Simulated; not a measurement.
**SiC: density, localisation and related maps**

Input

```
crystal:
  lattice:
    - [3.07662101, 0.0, 0.0]
    - [-1.53831051, 2.66443195, 0.0]
    - [0.0, 0.0, 15.09808432]
  atoms:
    - { symbol: Si, position: [0.33333333, 0.66666667, 0.83298615] }
    - { symbol: Si, position: [0.66666667, 0.33333333, 0.33298615] }
    - { symbol: Si, position: [0.66666667, 0.33333333, 0.6665006] }
    - { symbol: Si, position: [0.33333333, 0.66666667, 0.1665006] }
    - { symbol: Si, position: [0.0, 0.0, 0.49972942] }
    - { symbol: Si, position: [0.0, 0.0, 0.99972942] }
    - { symbol: C, position: [0.0, 0.0, 0.87436641] }
    - { symbol: C, position: [0.0, 0.0, 0.37436641] }
    - { symbol: C, position: [0.33333333, 0.66666667, 0.70799678] }
    - { symbol: C, position: [0.66666667, 0.33333333, 0.20799678] }
    - { symbol: C, position: [0.66666667, 0.33333333, 0.54152164] }
    - { symbol: C, position: [0.33333333, 0.66666667, 0.04152164] }
basis:
  ecutwfc: 420
kpoints:
  mp_grid: { grid: [12, 12, 2] }
hamiltonian:
  xc: lda
scf:
  occupations: { method: gaussian, width: 0.02 }
output:
  forces: true
  stress: true
  eigenvalues: true
  write_density: true
  write_potential: true
  elf: true
  volumetric_format: npy
relax:
  adjacent_minimum: "off"
  f_tol: 0.005
  max_steps: 80
  cell: { stress_tol: 0.05 }
```

Command:

```sh
dft run input.yaml --threads 4 --pin off --max-ram 8192MiB --backend cpu --events-out ev --progress --plain --runs-dir out
```

Below, planes, directions and counts refer to the conventional cell (a = 3.06 Å, b = 3.06 Å, c = 15.01 Å, α = 90.00°, β = 90.00°, γ = 120.00°).

The fields are those of the relaxed geometry.

Space group P6₃mc; a structure from a database of computed crystals, not necessarily the ambient phase.

The calculation used DFT LDA, scalar-relativistic, plane waves, PAW.

The density is the valence pseudo-density of a PAW calculation; it isn't the true density close to the nuclei.

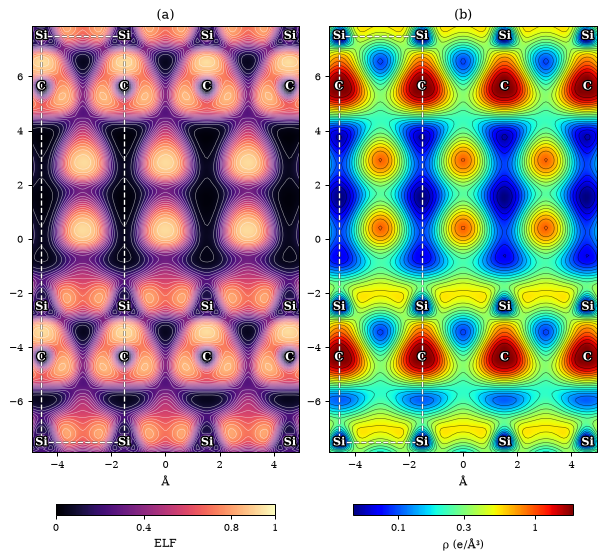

Figure 1. (a) electron localisation function; (b) valence charge density (pseudo) on the (010) plane of the conventional cell.

What does the map show?

Atoms in the plane: Si and C.
Atoms just off the plane (Si, 0.9 Å away and C, 0.9 Å away) can leave unmarked features too.
Si–C (1.88 Å): the density is about 0.89 e/Å³ at the midpoint; the ELF peaks at about 0.95 between the atoms, as expected for localised, covalent bonding.
Between the atoms the lowest density in this plane is 0.05 e/Å³.

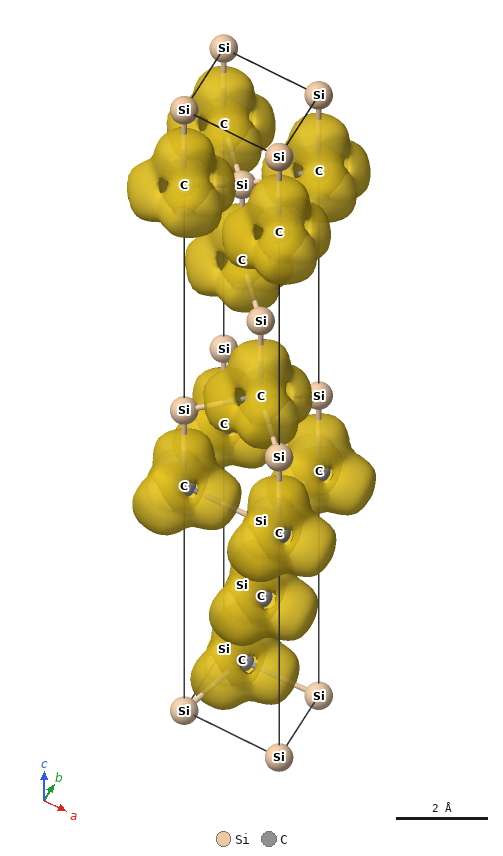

Figure 2. Isosurface of the electron localisation function at 0.7 (yellow), seen at an oblique angle. Only the valence region is drawn (cores and ρ < 0.01 e/Å³ removed). Sticks mark near contacts.

Describe the localisation domains.

The surface consists of six regions on C in which the atom's valence shell and bonds are merged, counted in one cell of 12 atoms. Regions shared between cells count once.


Si–C (1.87 Å): the ELF peaks at about 0.95 between the atoms: localised, covalent bonding.

Metal or insulator at this level of theory?

It is gapped, with a Kohn–Sham gap of 2.0 eV on the k-point mesh, an upper bound to the gap of this method.

The LDA cell relaxation behind this (12 atoms in its input) took 22 s on 4 threads of Intel Xeon at 2.7 GHz, with a peak memory of 0.51 GiB. The host was shared with other jobs. The program was a development build.
